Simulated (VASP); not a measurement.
# Electronic density of states of HfSiO₄

Hafnon (HfSiO₄), tetragonal, space group I4₁/amd (No. 141); a = 6.506 Å and c = 5.919 Å. Computed with LDA in VASP (8 × 8 × 8 k-points). The curves are smoothed (Gaussian, σ = 0.1 eV). Projections count the spheres around the atoms, so they don't add up to the total; percentages are shares of the projected part. Zero is the top of the valence band.

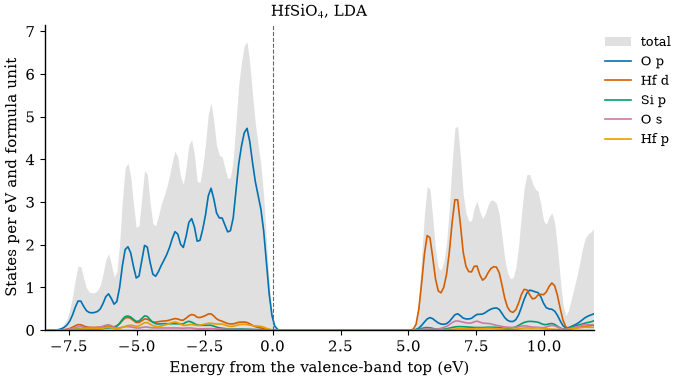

At the top of the valence band, within 1 eV of its edge, the states are almost purely O p (95 %). Above the gap of 5.4 eV, the first 1.5 eV of empty states are mainly Hf d (83 %) with O p (10 %). The upper valence band spans 7.8 eV and holds 24 electrons per formula unit.

LDA as a rule gives too small a gap. The run has no spin–orbit coupling, which matters for Hf. The cell's volume is 3 % below the measured one.

The run (VASP, SCF and DOS, LDA, HfSiO4, 12 atoms, k-mesh 8×8×8, cutoff 520 eV) took 66 s on 8 MPI ranks of Intel Xeon Platinum 8259CL at 2.50GHz (Skylake/Cascade Lake), shared host.
